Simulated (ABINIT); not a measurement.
# Phonon bands calculation, with input and output: Ge (part 1 of 3)

- system: Ge (Fd-3m, 2 atoms in the cell)
- method: Kohn-Sham DFT of a periodic cell, LDA, PseudoDojo NC SR LDA v0.4.1 standard, no spin polarisation (ABINIT 10.8.3)

The structure derives from an entry of the Crystallography Open Database.

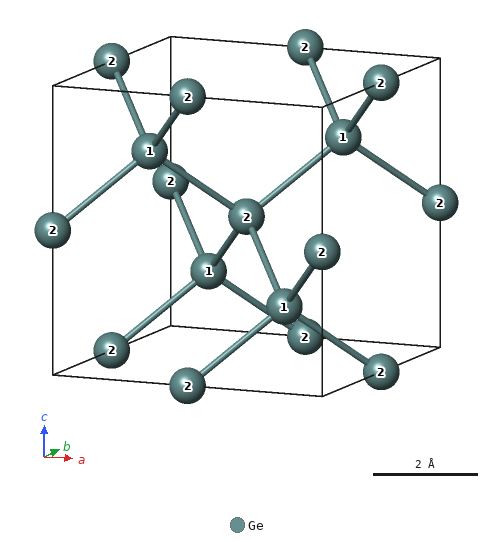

Fig. 1: The input geometry (ball-and-stick view of the cell 4 times as large as that of the calculation, set on its symmetry axes, seen slightly off an axis; atoms are numbered from 1 in the order of the input). An atom can appear more than once, as a periodic image. Near neighbours in the periodic cell (some may lie outside the picture): Ge has 4 Ge at 2.45 Å.

**Input file**
```
ndtset 4

pp_dirpath "./"
pseudos "Ge.upf"

acell 4.0006828887 4.0006828887 4.0006828887 Angstrom
rprim
     0.0000000000     0.7071067812     0.7071067812
     0.7071067812     0.0000000000     0.7071067812
     0.7071067812     0.7071067812     0.0000000000
ntypat 1
znucl 32
natom 2
typat 1 1
xred
            3/4            3/4            3/4
            1/2            1/2            1/2

ecut 952.398519 eV

ngkpt 4 4 4
nshiftk 4
shiftk
     0.5000000000     0.5000000000     0.5000000000
     0.5000000000     0.0000000000     0.0000000000
     0.0000000000     0.5000000000     0.0000000000
     0.0000000000     0.0000000000     0.5000000000

ixc 7

nband 22
occopt 3
tsmear 0.00183747

nstep 80

prteig 0
prtebands 0
prtwf 0
prtden 0
prtpot 0

kptopt1 1
tolvrs1 1.0e-15
prtwf1 1
tolwfr1 1.0e-14
nbdbuf1 4
nline1 6

rfphon2 1
rfatpol2 1 2
rfdir2 1 1 1
getwfk2 1
kptopt2 2
nqpt2 1
qpt2 0.0 0.0 0.0
tolvrs2 1.0e-8

rfphon3 1
rfatpol3 1 2
rfdir3 1 1 1
getwfk3 1
kptopt3 3
nqpt3 1
qpt3 1/2 0.0 0.0
tolvrs3 1.0e-8

rfphon4 1
rfatpol4 1 2
rfdir4 1 1 1
getwfk4 1
kptopt4 3
nqpt4 1
qpt4 1/2 1/2 0.0
tolvrs4 1.0e-8
```

**File mrgddb.in**
```
merged_DDB
Ge
4
runo_DS1_DDB
runo_DS2_DDB
runo_DS3_DDB
runo_DS4_DDB
```

**File anaddb.abi**
```
ddb_filepath "merged_DDB"
output_file "anaddb.abo"
outdata_prefix "ana"
asr 1
chneut 0
dipdip 0
dieflag 0
enunit 0
ifcflag 1
brav 1
ngqpt 2 2 2
nqshft 1
q1shft 0.0 0.0 0.0
nqpath 10
ndivsm 6
qpath
     0.0000000000     0.0000000000     0.0000000000
     0.5000000000     0.0000000000     0.5000000000
     0.5000000000     0.2500000000     0.7500000000
     0.3750000000     0.3750000000     0.7500000000
     0.0000000000     0.0000000000     0.0000000000
     0.5000000000     0.5000000000     0.5000000000
     0.6250000000     0.2500000000     0.6250000000
     0.5000000000     0.2500000000     0.7500000000
     0.5000000000     0.5000000000     0.5000000000
     0.3750000000     0.3750000000     0.7500000000
prtdos 2
ng2qpt 20 20 20
dosdeltae 2.0e-5
```

Run on 4 threads of Intel Xeon @ 2.50GHz (Skylake/Cascade Lake), 32 GiB of memory available, shared host.

Run as:
```bash
mpirun --bind-to none -np 4 abinit run.abi > log 2>&1
mrgddb < mrgddb.in > mrgddb.log 2>&1
anaddb anaddb.abi > anaddb.log 2>&1
```

**Log**
```
.Version 10.8.3 of ABINIT
 DATASET    1 : space group Fd -3 m (#227); Bravais cF (face-center cubic)
================================================================================
 Values of the parameters that define the memory need for DATASET  1.
     intxc =       0    ionmov =       0      iscf =       7    lmnmax =       6
     lnmax =       6     mgfft =      45  mpssoang =       3    mqgrid =    3001
     natom =       2  nloc_mem =       1    nspden =       1   nspinor =       1
    nsppol =       1      nsym =      48    n1xccc =    2501    ntypat =       1
    occopt =       3   xclevel =       1
       mpw =        3038          nfft =       91125          nkpt =          10
================================================================================
================================================================================

 DATASET    2 : space group Fd -3 m (#227); Bravais cF (face-center cubic)
================================================================================
 Values of the parameters that define the memory need for DATASET  2 (RF).
     intxc =       0      iscf =       7    lmnmax =       6     lnmax =       6
     mgfft =      45  mpssoang =       3    mqgrid =    3001     natom =       2
  nloc_mem =       1    nspden =       1   nspinor =       1    nsppol =       1
      nsym =      48    n1xccc =    2501    ntypat =       1    occopt =       3
   xclevel =       1
      nfft =       91125          nkpt =         128
================================================================================
================================================================================

 DATASET    3 : space group Fd -3 m (#227); Bravais cF (face-center cubic)
================================================================================
 Values of the parameters that define the memory need for DATASET  3 (RF).
     intxc =       0      iscf =       7    lmnmax =       6     lnmax =       6
     mgfft =      45  mpssoang =       3    mqgrid =    3001     natom =       2
  nloc_mem =       1    nspden =       1   nspinor =       1    nsppol =       1
      nsym =      48    n1xccc =    2501    ntypat =       1    occopt =       3
   xclevel =       1
      nfft =       91125          nkpt =         256
================================================================================
================================================================================

 DATASET    4 : space group Fd -3 m (#227); Bravais cF (face-center cubic)
================================================================================
 Values of the parameters that define the memory need for DATASET  4 (RF).
     intxc =       0      iscf =       7    lmnmax =       6     lnmax =       6
     mgfft =      45  mpssoang =       3    mqgrid =    3001     natom =       2
  nloc_mem =       1    nspden =       1   nspinor =       1    nsppol =       1
      nsym =      48    n1xccc =    2501    ntypat =       1    occopt =       3
   xclevel =       1
      nfft =       91125          nkpt =         256
================================================================================
================================================================================

--------------------------------------------------------------------------------
------------- Echo of variables that govern the present computation ------------
--------------------------------------------------------------------------------
 -outvars: echo values of preprocessed input variables --------
            acell      7.5601949762E+00  7.5601949762E+00  7.5601949762E+00 Bohr
              amu      7.26100000E+01
             ecut      3.50000000E+01 Hartree
           getwfk1          0
           getwfk2          1
           getwfk3          1
           getwfk4          1
              ixc           7
           jdtset        1    2    3    4
                       outvar_i_n : Printing only first  50 k-points.
           kptopt1          1
           kptopt2          2
           kptopt3          3
           kptopt4          3
         kptrlatt        4   -4    4     -4    4    4     -4   -4    4
          kptrlen      4.27669211E+01
            natom           2
            nband1         22
            nband2         22
            nband3         22
            nband4         22
           nbdbuf1          4
           nbdbuf2          2
           nbdbuf3          2
           nbdbuf4          2
           ndtset           4
            ngfft          45      45      45
             nkpt1         10
             nkpt2        128
             nkpt3        256
             nkpt4        256
            nline1          6
            nline2          4
            nline3          4
            nline4          4
             nqpt1          0
             nqpt2          1
             nqpt3          1
             nqpt4          1
            nstep          80
             nsym          48
           ntypat           1
                       prtocc : prtvol=0, do not print more k-points.
                       prtocc : prtvol=0, do not print more k-points.
                       prtocc : prtvol=0, do not print more k-points.
           occopt           3
        optdriver1          0
        optdriver2          1
        optdriver3          1
        optdriver4          1
           prtden           0
        prtebands           0
           prteig           0
            prtwf1          1
            prtwf2          0
            prtwf3          0
            prtwf4          0
              qpt1     0.00000000E+00  0.00000000E+00  0.00000000E+00
              qpt2     0.00000000E+00  0.00000000E+00  0.00000000E+00
              qpt3     5.00000000E-01  0.00000000E+00  0.00000000E+00
              qpt4     5.00000000E-01  5.00000000E-01  0.00000000E+00
           rfphon1          0
           rfphon2          1
           rfphon3          1
           rfphon4          1
            rprim      0.0000000000E+00  7.0710678120E-01  7.0710678120E-01
                       7.0710678120E-01  0.0000000000E+00  7.0710678120E-01
                       7.0710678120E-01  7.0710678120E-01  0.0000000000E+00
           shiftk      5.00000000E-01  5.00000000E-01  5.00000000E-01
          spgroup         227
           tolvrs1     1.00000000E-15
           tolvrs2     1.00000000E-08
           tolvrs3     1.00000000E-08
           tolvrs4     1.00000000E-08
           tolwfr1     1.00000000E-14
           tolwfr2     0.00000000E+00
           tolwfr3     0.00000000E+00
           tolwfr4     0.00000000E+00
           tsmear      1.83747000E-03 Hartree
            typat      1  1
                       outvars : Printing only first  50 k-points.
           xangst      4.2433650000E+00  4.2433650000E+00  4.2433650000E+00
                       2.8289100000E+00  2.8289100000E+00  2.8289100000E+00
            xcart      8.0187977023E+00  8.0187977023E+00  8.0187977023E+00
                       5.3458651349E+00  5.3458651349E+00  5.3458651349E+00
             xred      7.5000000000E-01  7.5000000000E-01  7.5000000000E-01
                       5.0000000000E-01  5.0000000000E-01  5.0000000000E-01
            znucl       32.00000

================================================================================

 chkinp: Checking input parameters for consistency, jdtset=   1.

 chkinp: Checking input parameters for consistency, jdtset=   2.

 chkinp: Checking input parameters for consistency, jdtset=   3.

 chkinp: Checking input parameters for consistency, jdtset=   4.

================================================================================
== DATASET  1 ==================================================================

--- !DatasetInfo
iteration_state: {dtset: 1, }
dimensions: {natom: 2, nkpt: 10, mband: 22, nsppol: 1, nspinor: 1, nspden: 1, mpw: 3038, }
cutoff_energies: {ecut:  35.0, pawecutdg:  -1.0, }
electrons: {nelect:   2.80000000E+01, charge:   0.00000000E+00, occopt:   3.00000000E+00, tsmear:   1.83747000E-03, }
meta: {optdriver: 0, ionmov: 0, optcell: 0, iscf: 7, paral_kgb: 0, }
...

 Exchange-correlation functional for the present dataset will be:
  LDA: Perdew-Wang 92 LSD fit to Ceperley-Alder data - ixc=7
  J.P.Perdew and Y.Wang, PRB 45, 13244 (1992)

 Real(R)+Recip(G) space primitive vectors, cartesian coordinates (Bohr,Bohr^-1):
 R(1)=  0.0000000  5.3458651  5.3458651  G(1)= -0.0935302  0.0935302  0.0935302
 R(2)=  5.3458651  0.0000000  5.3458651  G(2)=  0.0935302 -0.0935302  0.0935302
 R(3)=  5.3458651  5.3458651  0.0000000  G(3)=  0.0935302  0.0935302 -0.0935302
 Unit cell volume ucvol=  3.0555120E+02 bohr^3
 Angles (23,13,12)=  6.00000000E+01  6.00000000E+01  6.00000000E+01 degrees

 getcut: wavevector=  0.0000  0.0000  0.0000  ngfft=  45  45  45
         ecut(hartree)=     35.000   => boxcut(ratio)=   2.18535

--- Pseudopotential description ------------------------------------------------
- pspini: atom type   1  psp file is ./Ge.upf
  32.00000  14.00000  201201                  znucl, zion, pspdat
12 -1012 2 -1 1524                            pspcod,pspxc,lmax,lloc,mmax
     nproj     2     2     2

   1.69653809E+03                                ecore*ucvol(ha*bohr**3)
--------------------------------------------------------------------------------

================================================================================

--- !BeginCycle
iteration_state: {dtset: 1, }
solver: {iscf: 7, nstep: 80, nline: 6, wfoptalg: 0, }
tolerances: {tolwfr: 1.00E-14, tolvrs: 1.00E-15, }
...

     iter   Etot(hartree)      deltaE(h)  residm     vres2
 ETOT  1  -178.42663200848    -1.784E+02 3.577E-02 1.202E+01
 ETOT  2  -178.46873632033    -4.210E-02 1.354E-07 1.171E+00
 ETOT  3  -178.46881550507    -7.918E-05 2.730E-06 4.663E-02
 ETOT  4  -178.46882204135    -6.536E-06 1.102E-07 2.363E-03
 ETOT  5  -178.46882215504    -1.137E-07 7.013E-09 2.187E-05
 ETOT  6  -178.46882215757    -2.528E-09 8.104E-11 1.000E-07
 ETOT  7  -178.46882215758    -1.180E-11 1.367E-13 6.527E-10
 ETOT  8  -178.46882215757     3.553E-12 8.511E-15 3.076E-12
 ETOT  9  -178.46882215758    -4.746E-12 8.251E-15 1.640E-13
 ETOT 10  -178.46882215757     5.770E-12 8.293E-15 1.496E-14
 ETOT 11  -178.46882215758    -3.070E-12 8.291E-15 5.415E-17

 At SCF step   11  max residual=  8.29E-15 < tolwfr=  1.00E-14 AND vres2   =  5.42E-17 < tolvrs=  1.00E-15 =>converged.

 Cartesian components of stress tensor (hartree/bohr^3)
  sigma(1 1)=  1.13387258E-04  sigma(3 2)=  0.00000000E+00
  sigma(2 2)=  1.13387258E-04  sigma(3 1)=  0.00000000E+00
  sigma(3 3)=  1.13387258E-04  sigma(2 1)=  0.00000000E+00
```
